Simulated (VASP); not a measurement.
# Run report: Sc₂Si₂O₇, dielectric calculation (part 1 of 2)

System: Sc₂Si₂O₇ (C2/m, 11 atoms in the cell).
Method: Kohn-Sham DFT of a periodic cell, LDA, VASP PAW LDA potentials, recommended, no spin polarisation (VASP 6.6.1).

The structure derives from an entry of the Crystallography Open Database. It belongs to a series of runs on one base structure; here: grid = ENCUT=250 k=2x2x3 EDIFF=1e-08 PREC=Accurate LREAL=False SIGMA=0.01.

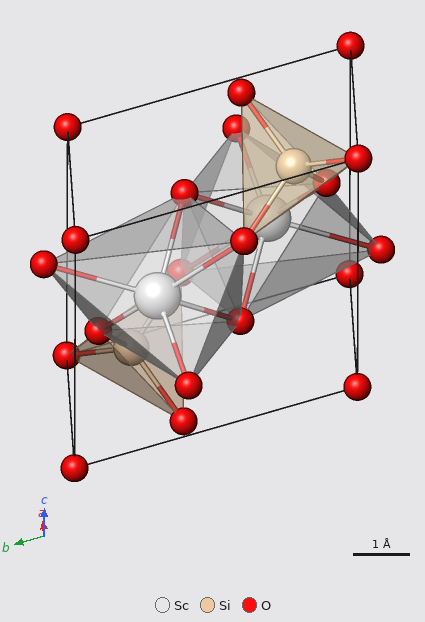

**Figure 1.** The input geometry (polyhedral view of the cell of the calculation, seen at an oblique angle; polyhedra are completed across the faces of the cell). An atom can appear more than once, as a periodic image.

INCAR
```
PREC     = Accurate       # precision mode
ENCUT    = 250            # plane-wave cutoff, eV
EDIFF    = 1E-8           # SCF threshold, eV
ISMEAR   = 0              # smearing method
SIGMA    = 0.01           # smearing width, eV
LREAL    = F              # projectors in reciprocal space
LASPH    = T              # aspherical terms in the spheres
NELM     = 100            # most SCF steps
ALGO     = Normal         # electronic algorithm
ISIF     = 2              # what is computed and relaxed
LWAVE    = F              # write WAVECAR
LCHARG   = F              # write CHGCAR
GGA      = CA             # functional
LEPSILON = T              # dielectric tensor by DFPT
```

KPOINTS
```
Automatic mesh
0
Gamma
  2 2 3
```

POSCAR
```
Sc2Si2O7
1.0
    3.2800000000     -4.2900000000      0.0000000000
    3.2800000000      4.2900000000      0.0000000000
   -1.0767443201      0.0000000000      4.6160829357
Sc Si O
2 2 7
Direct
    0.3000000000      0.7000000000      0.5000000000
    0.7000000000      0.3000000000      0.5000000000
    0.7780000000      0.7780000000      0.0640000000
    0.2220000000      0.2220000000      0.9360000000
    0.4000000000      0.1000000000      0.7310000000
    0.9000000000      0.6000000000      0.2690000000
    0.6000000000      0.9000000000      0.2690000000
    0.1000000000      0.4000000000      0.7310000000
    0.5970000000      0.5970000000      0.7670000000
    0.4030000000      0.4030000000      0.2330000000
    0.0000000000      0.0000000000      0.0000000000
```

Machine: 1 thread of Intel Xeon (Sapphire Rapids), 288 GiB of memory available, shared host.

Command:
```bash
cat potpaw_LDA.64/Sc_sv/POTCAR potpaw_LDA.64/Si/POTCAR potpaw_LDA.64/O/POTCAR > POTCAR
mpirun -np 1 vasp_std > vasp.out
```

OSZICAR
```
N       E                     dE             d eps       ncg     rms          rms(c)
DAV:   1     0.755196545520E+03    0.75520E+03   -0.23514E+04   548   0.985E+02
DAV:   2     0.175141231018E+02   -0.73768E+03   -0.72838E+03   612   0.447E+02
DAV:   3    -0.109999358226E+03   -0.12751E+03   -0.12311E+03   834   0.160E+02
DAV:   4    -0.115819941416E+03   -0.58206E+01   -0.58098E+01   800   0.404E+01
DAV:   5    -0.115914402320E+03   -0.94461E-01   -0.94374E-01   840   0.601E+00    0.266E+01
DAV:   6    -0.103724763921E+03    0.12190E+02   -0.39897E+01   792   0.493E+01    0.132E+01
DAV:   7    -0.103049221638E+03    0.67554E+00   -0.43140E+00   872   0.143E+01    0.639E+00
DAV:   8    -0.102842332812E+03    0.20689E+00   -0.16169E+00   701   0.664E+00    0.182E+00
DAV:   9    -0.102767007619E+03    0.75325E-01   -0.71570E-01   744   0.531E+00    0.676E-01
DAV:  10    -0.102760500326E+03    0.65073E-02   -0.54469E-02   752   0.199E+00    0.243E-01
[... 132 further cycles ...]
RMM:  10    -0.923323878436E+00    0.67890E-04    0.35671E-05   971   0.125E-02    0.133E-03
RMM:  11    -0.923376676944E+00   -0.52799E-04   -0.16558E-04   965   0.701E-03    0.474E-04
RMM:  12    -0.923374898822E+00    0.17781E-05   -0.15837E-04  1009   0.537E-03    0.280E-04
RMM:  13    -0.923369515602E+00    0.53832E-05   -0.74319E-05  1013   0.576E-03    0.133E-04
RMM:  14    -0.923369498294E+00    0.17309E-07   -0.81475E-05  1004   0.576E-03    0.467E-05
RMM:  15    -0.923369959616E+00   -0.46132E-06   -0.79843E-05  1027   0.591E-03    0.448E-05
RMM:  16    -0.923369095233E+00    0.86438E-06   -0.75082E-05   984   0.604E-03    0.253E-05
RMM:  17    -0.923369473179E+00   -0.37795E-06   -0.79211E-05   982   0.612E-03    0.176E-05
RMM:  18    -0.923368938315E+00    0.53486E-06   -0.74106E-05   984   0.615E-03    0.103E-05
RMM:  19    -0.923369510014E+00   -0.57170E-06   -0.79559E-05  1010   0.619E-03    0.932E-06
```

Parts of OUTCAR
```
PREC = Accurate
   ENCUT = 250
   EDIFF = 1E-8
   ISMEAR = 0
   LREAL = F
   LASPH = T
   NELM = 100
   ISIF = 2
   GGA = CA
   LEPSILON = T

 Found      6 irreducible k-points:

 Following reciprocal coordinates:
            Coordinates               Weight
  0.000000  0.000000  0.000000      1.000000
  0.500000  0.000000 -0.000000      2.000000
  0.500000  0.500000 -0.000000      1.000000
  0.000000  0.000000  0.333333      2.000000
  0.500000  0.000000  0.333333      4.000000
  0.500000  0.500000  0.333333      2.000000
   k-points           NKPTS =      6   k-points in BZ     NKDIM =      6   number of bands    NBANDS=     43
   number of dos      NEDOS =    301   number of ions     NIONS =     11
   total plane-waves  NPLWV =  18816
   dimension x,y,z NGX =    28 NGY =   28 NGZ =   24
   dimension x,y,z NGXF=    56 NGYF=   56 NGZF=   48
   ions per type =               2   2   7
   NGX,Y,Z   is equivalent  to a cutoff of   8.62,  8.62,  8.42 a.u.
   NGXF,Y,Z  is equivalent  to a cutoff of  17.24, 17.24, 16.84 a.u.
 SYSTEM =  unknown system
   PREC   = accura    normal or accurate (medium, high low for compatibility)
   ISTART =      0    job   : 0-new  1-cont  2-samecut
   ICHARG =      2    charge: 1-file 2-atom 10-const
   ISPIN  =      1    spin polarized calculation?
   LNONCOLLINEAR =      F non collinear calculations
   LSORBIT =      F    spin-orbit coupling
   LASPH  =      T    aspherical Exc in radial PAW
   ENCUT  =  250.0 eV  18.37 Ry    4.29 a.u.   6.96  6.96  6.11*2*pi/ulx,y,z
   NELM   =    100;   NELMIN=  2; NELMDL= -5     # of ELM steps
   EDIFF  = 0.1E-07   stopping-criterion for ELM
   LREAL  =      F    real-space projection
   EDIFFG = 0.1E-06   stopping-criterion for IOM
   NSW    =      0    number of steps for IOM
   IBRION =     -1    ionic relax: 0-MD 1-quasi-New 2-CG
   NFREE  =      0    steps in history (QN), initial steepest desc. (CG)
   ISIF   =      2    stress and relaxation
   ISYM   =      2    0-nonsym 1-usesym 2-fastsym
   POTIM  = 0.5000    time-step for ionic-motion
   TEBEG  =    0.0;   TEEND  =   0.0 temperature during run
   PSTRESS=    0.0 pullay stress
   NELECT =      72.0000    total number of electrons
   NUPDOWN=      -1.0000    fix difference up-down
   EMIN   =  10.00;   EMAX   =-10.00  energy-range for DOS
   EFERMI =   0.00;   METHOD = LEGACY
   ISMEAR =     0;   SIGMA  =   0.01  broadening in eV -4-tet -1-fermi 0-gaus
   EFERMI_NEDOS =   21; number of points for ismear=-14 and -15
   IALGO  =     38    algorithm
   IMIX   =      4    mixing-type and parameters
     AMIX     =   0.40;   BMIX     =  1.00
     AMIX_MAG =   1.60;   BMIX_MAG =  1.00
  volume/ion in A,a.u.               =      11.81        79.70
  Fermi-wavevector in a.u.,A,eV,Ry     =   1.344748  2.541204 24.604040  1.808346
  Thomas-Fermi vector in A             =   2.472716
   LORBIT       =      0    0 simple, 1 ext, 2 COOP (PROOUT), +10 PAW based schemes
   GGA     = CA    functional components
   LHFCALC =     F    Hartree Fock is set to
   AEXX    =    0.0000 exact exchange contribution
   IVDW    =     0    specifies the selected vdW correction
   LEPSILON=     T    determine dielectric tensor
   LRPA    =     F    only Hartree local field effects (RPA)
 non-spin polarized calculation
 Gauss-broadening in eV      SIGMA  =   0.01
  energy-cutoff  :      250.00
  volume of cell :      129.91
 maximum number of plane-waves:      1178
 NGX is ok and might be reduce to    28
   NGX = 13   NGY = 13   NGZ = 13

--------------------------------------- Ionic step        1  -------------------------------------------

 number of electron      72.0000129 magnetization

 E-fermi :   2.3354     XC(G=0): -10.8489     alpha+bet :-11.6878

 val. band max:        2.2648435960   @ k =   0.0000   0.0000   0.0000
 cond. band min:       6.4111966502   @ k =   0.5000   0.5000  -0.0000
 fundamental gap:      4.1463530542
 Fermi energy:         2.3354022359

 k-point     1 :       0.0000    0.0000    0.0000
  band No.  band energies     occupation
      1     -44.9095      2.00000
      2     -44.8848      2.00000
      3     -24.0023      2.00000
      4     -23.9743      2.00000
      5     -23.9616      2.00000
      6     -23.8759      2.00000
      7     -23.8489      2.00000
      8     -23.7700      2.00000
      9     -17.5456      2.00000
     10     -15.5971      2.00000
     11     -15.1987      2.00000
     12     -14.3784      2.00000
     13     -14.2979      2.00000
     14     -14.2447      2.00000
     15     -14.2053      2.00000
     16      -6.2424      2.00000
     17      -3.6881      2.00000
     18      -2.5466      2.00000
     19      -2.3665      2.00000
     20      -2.2938      2.00000
     21      -1.8732      2.00000
     22      -1.5055      2.00000
     23      -1.4092      2.00000
     24      -1.1784      2.00000
     25      -0.1507      2.00000
     26      -0.1407      2.00000
     27      -0.0631      2.00000
     28       0.2530      2.00000
     29       0.3226      2.00000
     30       0.6111      2.00000
     31       1.2529      2.00000
     32       1.4429      2.00000
     33       1.5163      2.00000
     34       1.7487      2.00000
     35       2.0536      2.00000
     36       2.2648      2.00000
     37       6.5502      0.00000
     38       6.7089      0.00000
     39       7.1081      0.00000
     40       7.1885      0.00000
     41       7.2335      0.00000
     42       7.4792      0.00000
     43       7.6622      0.00000

 k-point     2 :       0.5000    0.0000   -0.0000
  band No.  band energies     occupation
      1     -44.9009      2.00000
      2     -44.8929      2.00000
      3     -23.9996      2.00000
      4     -23.9405      2.00000
      5     -23.9132      2.00000
      6     -23.8984      2.00000
      7     -23.8717      2.00000
      8     -23.8189      2.00000
      9     -17.4510      2.00000
     10     -15.8163      2.00000
     11     -14.8875      2.00000
     12     -14.4880      2.00000
     13     -14.3610      2.00000
     14     -14.2596      2.00000
     15     -14.2077      2.00000
     16      -6.3643      2.00000
     17      -3.0578      2.00000
     18      -2.8908      2.00000
     19      -2.4650      2.00000
     20      -2.2405      2.00000
     21      -1.6918      2.00000
     22      -1.0436      2.00000
     23      -0.9739      2.00000
     24      -0.7105      2.00000
     25      -0.6986      2.00000
     26      -0.4041      2.00000
     27      -0.3713      2.00000
     28       0.0379      2.00000
     29       0.5004      2.00000
     30       0.6336      2.00000
     31       1.1119      2.00000
     32       1.3622      2.00000
     33       1.4208      2.00000
     34       1.5808      2.00000
     35       1.9144      2.00000
     36       2.1231      2.00000
     37       6.6103      0.00000
     38       6.7561      0.00000
     39       6.9457      0.00000
     40       7.2353      0.00000
     41       7.4113      0.00000
     42       7.4833      0.00000
     43       8.4193      0.00000

 k-point     3 :       0.5000    0.5000   -0.0000
  band No.  band energies     occupation
      1     -44.9015      2.00000
      2     -44.8926      2.00000
      3     -24.0171      2.00000
      4     -24.0028      2.00000
      5     -23.9246      2.00000
      6     -23.9136      2.00000
      7     -23.8292      2.00000
      8     -23.7582      2.00000
      9     -17.4663      2.00000
     10     -15.3197      2.00000
     11     -15.1756      2.00000
     12     -14.5723      2.00000
     13     -14.5081      2.00000
     14     -14.4334      2.00000
     15     -14.1175      2.00000
     16      -6.2228      2.00000
     17      -3.1370      2.00000
     18      -2.5497      2.00000
     19      -2.5496      2.00000
     20      -2.1326      2.00000
     21      -1.7679      2.00000
     22      -1.3043      2.00000
     23      -1.0267      2.00000
     24      -0.9557      2.00000
     25      -0.5453      2.00000
     26      -0.4870      2.00000
     27       0.0252      2.00000
     28       0.1269      2.00000
     29       0.7174      2.00000
     30       0.7355      2.00000
     31       0.8420      2.00000
     32       1.0045      2.00000
     33       1.2350      2.00000
     34       1.4529      2.00000
     35       1.8776      2.00000
     36       1.9142      2.00000
     37       6.4112      0.00000
     38       6.9034      0.00000
     39       6.9278      0.00000
     40       7.2026      0.00000
     41       7.2197      0.00000
     42       7.4365      0.00000
     43       8.2564      0.00000

 k-point     4 :       0.0000    0.0000    0.3333
  band No.  band energies     occupation
      1     -44.9093      2.00000
      2     -44.8845      2.00000
      3     -24.0013      2.00000
      4     -23.9743      2.00000
      5     -23.9703      2.00000
      6     -23.8772      2.00000
      7     -23.8482      2.00000
      8     -23.7698      2.00000
      9     -17.4871      2.00000
     10     -15.4114      2.00000
     11     -15.1550      2.00000
     12     -14.6793      2.00000
     13     -14.3604      2.00000
     14     -14.2780      2.00000
     15     -14.1655      2.00000
     16      -6.3646      2.00000
     17      -3.0518      2.00000
     18      -2.8857      2.00000
     19      -2.4854      2.00000
     20      -2.1425      2.00000
     21      -1.8177      2.00000
     22      -1.3314      2.00000
     23      -1.0057      2.00000
     24      -0.9059      2.00000
     25      -0.4529      2.00000
     26      -0.3089      2.00000
     27       0.0628      2.00000
     28       0.1282      2.00000
     29       0.3022      2.00000
     30       0.7207      2.00000
     31       0.7844      2.00000
     32       1.1226      2.00000
     33       1.5419      2.00000
     34       1.8381      2.00000
     35       1.9982      2.00000
     36       2.2615      2.00000
     37       6.8537      0.00000
     38       6.8827      0.00000
     39       7.0376      0.00000
     40       7.0946      0.00000
     41       7.2584      0.00000
     42       7.2977      0.00000
     43       8.3602      0.00000
```

The VASP run behind this (11 atoms in its input) took 99 s (wall time) on one MPI rank of Intel Xeon Platinum 8488C (Sapphire Rapids). The machine was shared with other jobs, which can slow a run.
